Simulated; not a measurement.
# Ta_Li (0) in a 64-atom cell of LiTaF6 (R-3), part 2 of 2

How does the lattice of LiTaF6 (R-3) respond to Ta_Li at charge 0, and which states lie at the filling edge? The model is a cell of 64 host atoms with 1 Li taken out and 1 Ta put in.

Plane-wave PAW DFT, PBEsol; relaxation and single points of a defect supercell.

So far: Starting point; Relaxing the atoms, PBEsol.

### Step 2. Relaxing the atoms, PBEsol (continued)

Level of this step: plane-wave PAW DFT, PBEsol; relaxation of all atoms of a defect supercell.

The steps of the relaxation:

```csv
step,energy less that of the first step (eV),largest force component (eV/Å)
1,0.0000,4.5478
2,-1.6106,1.1123
3,-1.8364,0.1256
4,-1.8395,0.0125
5,-1.8395,0.0125
```

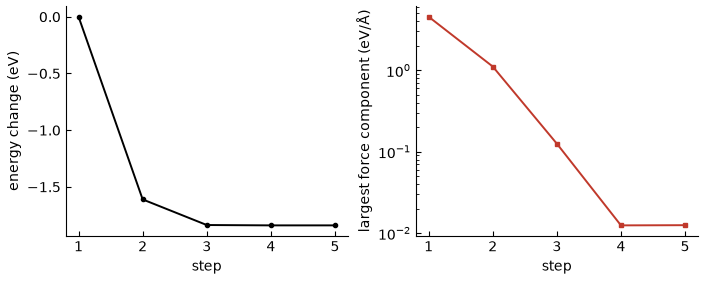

Energy and largest force along the relaxation.

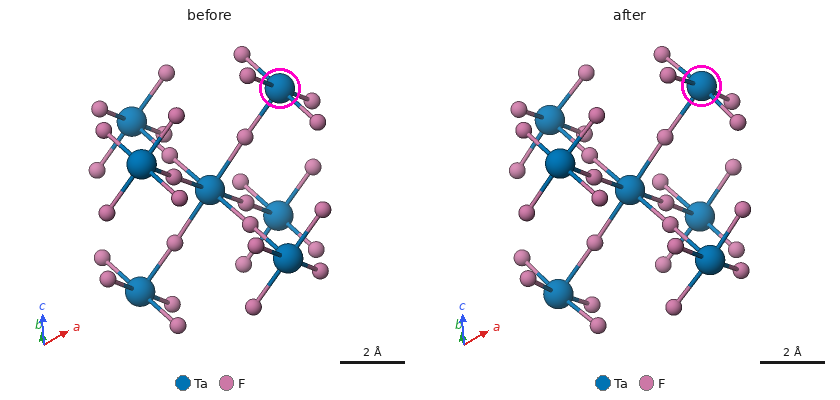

Before and after: the atoms that start within 5 Å of the centre. Ta50, which moves most, is ringed if it is among them.

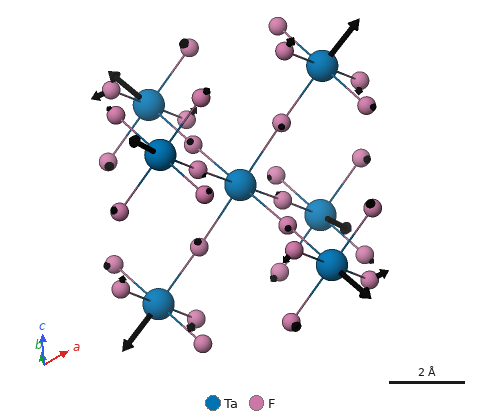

Displacements in the relaxation from the typed sites near the centre, exaggerated, the mean shift taken out; the longest in the cell stands for 0.10 Å.

The atoms that moved most (Å, from the sites as typed, ahead of the random displacement, the mean shift of all atoms taken out):

```csv
atom,dx,dy,dz,length
Ta50,0.074,-0.036,0.054,0.098
Ta2,-0.070,-0.045,0.052,0.098
Ta18,0.004,-0.083,-0.052,0.098
Ta10,-0.073,0.037,-0.054,0.097
Ta42,-0.005,0.082,0.052,0.097
Ta58,0.068,0.043,-0.053,0.097
F37,0.020,-0.078,-0.029,0.086
F38,0.065,-0.006,0.055,0.086
```

The largest force component ends at 0.0125 eV/Å, within the tolerance of 0.02 eV/Å. The energy fell by 1.84 eV, counted from the randomly displaced start.

Neighbours of Ta25 at the end:

```csv
atom,distance (Å)
F28,2.026
F31,2.026
F32,2.026
F29,2.027
F30,2.027
F27,2.027
Ta2,4.032
Ta42,4.032
Ta18,4.032
Ta58,4.032
Ta10,4.033
Ta50,4.033
```

### Step 3. Single point on the relaxed structure

Defect states can disperse in a cell of this size, so the energy is taken again at a 2×2×2 shifted mesh, on the relaxed structure. This run also reports how far each state near the gap is spread.

The sampling is now a 2×2×2 shifted mesh.

Contents of q0.point/input.yaml:

```yaml
crystal:
  checkpoint: "../q0.relax_smeared.run"
  host: checkpoint
basis:
  ecutwfc: 420
  xc_grid: 2
hamiltonian:
  xc: pbesol
kpoints:
  mp_grid: { grid: [2, 2, 2], shift: [0.5, 0.5, 0.5] }
scf:
  occupations: { method: fermi_dirac, width: 0.01 }
  max_iter: 60
output:
  forces: true
  eigenvalues: true
  charged_corrections:
    epsilon: 2.05
    static_epsilon: 6.02
    defect_position: [0.25, 0.75, 0.75]
  eigenstates: { localisation: true }
  populations: true
  band_densities: [{ bands: [v1, v1] }, { bands: [c1, c1] }]
  write_density: true
  write_potential: true
  volumetric_format: npy
checkpoint:
  read: "../q0.relax_smeared.run"
  write: "../q0.point.run"
  compress: false
  write_wavefunctions: false
  write_every: 100000
```

Command:

```sh
dft run input.yaml --threads 4 --pin off --max-ram 7536MiB --backend cpu --events-out ev --progress --plain --runs-dir out
```

Numbers of over 12 decimals in the logs are rounded to 6 here.

Output:

```text
[...]
crystal.checkpoint: the structure is that of <dir>, a `relax` run, at its step 5: its result, under pbesol at a charge of 0 e; 64 atoms read, 0 with a starting moment; crystal.structure_sha256 for this input is
[...]
Crystal: 64 atoms, lattice volume = 974.976 Å³
Basis set: ecut = 420 eV, 19063 PW (Γ), exchange–correlation on 150×150×150 points (8 copies of the dense FFT grid, shifted against one another)
Bands: 301, of which v1, the nominal top of the filled ones, is band 237 counted from 1 (236 counted from 0)
Symmetry: 1 space group operations
[...]
k-points: 4 of 8 (time reversal used)
[...]
Stability of the state it starts from, as read at its close in the unpolarized treatment: not read negative (Ritz values of 1 − χ₀K, real part plus size of imaginary part, from 1.2 to 1.8, by its mixing steps under no symmetry)
[...]
SCF iter  17: F=-128167.244560 eV  HF=-128167.244560 eV  |F-HF|=4.51e-8  |Δ(HF+E_count)|=   7.93e-9  Δρ=2.17e-6  dr2=6.71e-8  ethr=2.11e-11  ⟨swp⟩=7.0  Hψ=6275  notcnv=0
SCF 1 converged in 17 iterations: F = -128167.244560 eV  dr2 = 6.71e-8
[...]
SCF converged after 17 iterations
Free energy (F): -128167.244560 eV
[...]
Internal energy: -128167.222746 eV  (E = F + TS)
E sigma→0 (E₀):  -128167.233653 eV
Entropy (-TS):   -0.021814 eV (-0.341 meV/atom)
Fermi energy:    5.432832 eV
[...]
--- Forces (eV/Å), atoms counted from 1 ---
  atom   1  Li     0.00219352    -0.00031991    -0.00067594
  atom   2  Ta     0.01911347     0.01980452    -0.00731524
  [... 22 atoms left out ...]
  atom  25  Ta     0.00028715     0.00102790    -0.00080243
  [... 1 atom left out ...]
  atom  27  F      0.01484827    -0.00645221     0.00800903
  atom  28  F     -0.01306011    -0.01208624     0.01266679
  atom  29  F     -0.00014580     0.01751088     0.00881464
  atom  30  F     -0.01005280     0.00795043    -0.01312088
  atom  31  F      0.01851132     0.01511632    -0.00948748
  atom  32  F     -0.00607222    -0.02289275    -0.01115753
  [... 9 atoms left out ...]
  atom  42  Ta     0.00015361    -0.02144050    -0.00592589
  [... 7 atoms left out ...]
  atom  50  Ta    -0.02477630     0.01041106    -0.00867491
  [... 7 atoms left out ...]
  atom  58  Ta    -0.01579293    -0.01921464     0.00556565
  [... 6 atoms left out ...]
  max |Σ_I F_I| component: 7.29e-6 eV/Å
--- Band table (eV) ---
[...]
[... further k-points left out ...]
--- Löwdin populations: 64 sites ---
  site symbol       q [e]
     0     Li      2.2419
     1     Ta     11.0271
  [... 22 atoms left out ...]
    24     Ta     11.6926
  [... 1 atom left out ...]
    26      F      7.3827
    27      F      7.3825
    28      F      7.3825
    29      F      7.3827
    30      F      7.3825
    31      F      7.3825
  [... 9 atoms left out ...]
    41     Ta     11.0270
  [... 7 atoms left out ...]
    49     Ta     11.0270
  [... 7 atoms left out ...]
    57     Ta     11.0273
  [... 6 atoms left out ...]
  spilling = 0.003734 (of n_electrons = 474.000000)
--- Band densities, each state counted as filled ---
  window                                       electrons  max residual (eV)  cut levels
  bands: [v1, v1]                               2.000000             1.7e-9           1
  bands: [c1, c1]                               2.000000             8.8e-9           1
```

The job ended after 1.8 min (4 threads of Arm Neoverse V2, shared host; peak memory 5.1 GiB; 7 min of CPU time).

In the SCF lines HF is the Harris–Foulkes energy and dr2 the Hartree energy of the density residual, in eV; the loop may stop once dr2 is under the threshold and the program's other checks hold. Hψ counts applications of the Hamiltonian.

Under PBEsol at a 2×2×2 shifted mesh the largest force component on this structure is 0.03 eV/Å.

States next to the filling edge at the first k-point, on the run's own zero (eigenstates.tsv). The participation number counts the atoms that a state is spread over, of 64; bands count from 0.

```csv
spin,band,energy (eV),occupation,participation,largest share on,share
both,232,-0.442,2.00,26.9,F60,0.06
both,233,-0.442,2.00,28.7,F21,0.05
both,234,-0.435,2.00,34.2,F11,0.04
both,235,5.388,1.98,7.8,Ta25,0.32
both,236,5.394,1.96,7.6,Ta25,0.32
both,237,5.395,1.96,7.6,Ta25,0.32
both,238,5.923,0.00,17.6,Ta50,0.09
both,239,5.947,0.00,13.5,Ta18,0.15
both,240,5.948,0.00,13.4,Ta50,0.16
both,241,5.997,0.00,8.3,Ta26,0.25
both,242,5.997,0.00,9.0,Ta26,0.26
```

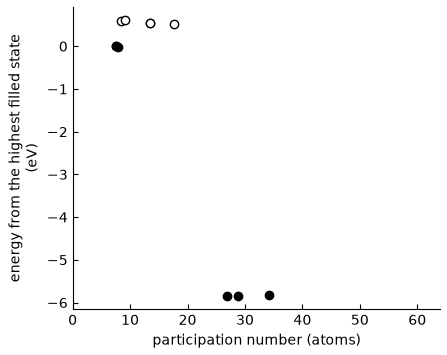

States next to the filling edge at the first k-point: energy against spread. Filled marks are occupied, open marks empty.

Valence electrons by atom (Löwdin), nearest atoms first, with the excess over far atoms of the same element, which can also hold differences between inequivalent host sites (the log counts sites from 0):

```csv
atom,distance from the centre (Å),electrons,excess
Ta25,0.00,11.693,0.768
F29,2.02,7.383,-0.053
F31,2.03,7.382,-0.053
F27,2.03,7.383,-0.053
F28,2.03,7.382,-0.053
F30,2.03,7.383,-0.053
F32,2.03,7.383,-0.053
Ta42,4.03,11.027,0.102
```

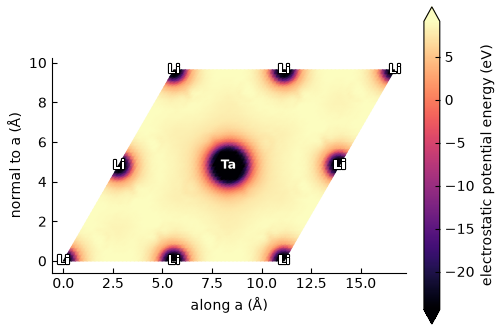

Electrostatic potential energy in the ac plane at fractional y = 0.750, through the centre, with atoms of Li and Ta within 0.45 Å of it. With pseudopotentials it is smooth inside the atoms' cores, unlike the true potential.

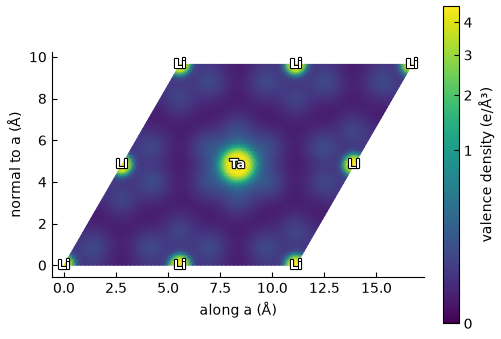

Valence density in the ac plane at fractional y = 0.750, through the centre, with atoms of Li and Ta within 0.45 Å of it. It is the smooth field of the valence electrons, not physical close to the nuclei. The colour scale is stretched toward low values.

### Step 4. Summary of results

```yaml
charge: 0
total_moment: none, the run has no spin polarisation
energy_over_the_lowest_state_of_this_charge_uncorrected: 0.34 eV
energy_gained_in_the_first_finished_relaxation_of_this_state_as_set_up: 1.84 eV, from the randomly displaced start
largest_displacement_from_the_ideal_sites: 0.10 Å
neighbours_of_ta25: F 2.03, F 2.03, F 2.03, F 2.03, F 2.03, F 2.03 Å
move_of_ta25_off_its_site: 0.00 Å
states_at_the_filling_edge: filled in part
```

**Reading.** At charge 0 the cell relaxes by 1.84 eV from its start (a figure that depends in part on that start) in its first finished relaxation; after the last one (PBEsol) atoms stand up to 0.10 Å from the ideal sites. Another run of this charge, with another spin or start, lies 0.34 eV lower under PBEsol at a 2×2×2 shifted mesh, so this is not the ground state. The energy fell by 1.840 eV from the randomly displaced start; against the sites as typed, Ta50 ends farthest off, by 0.10 Å, once the mean shift is taken out. Under PBEsol at a 2×2×2 shifted mesh, some levels at the filling edge are filled in part, under a smearing of 0.01 eV. Fixed occupations did not converge here, and a width of 0.01 eV did. Keep in mind: PBEsol makes the gap too small and tends to spread out bound carriers; spin–orbit coupling, which can matter with heavy atoms, is left out.

[Logs are printed without paths, hosts, clocks, repeated set-up lines and the standing remarks that a program may print on its own settings, such as how far it seeks lower states.]

[Hosts, paths, dates, database ids (printed as entryN), source tags and the programs' standing remarks are cut or masked in the printed files.]

[A defect's name tells the site on which it was built; relaxed atoms can leave that site.]

[For some hosts the program warned that the k-mesh of the response run may be too coarse for force constants and the static dielectric constant; such warnings are not shown here.]
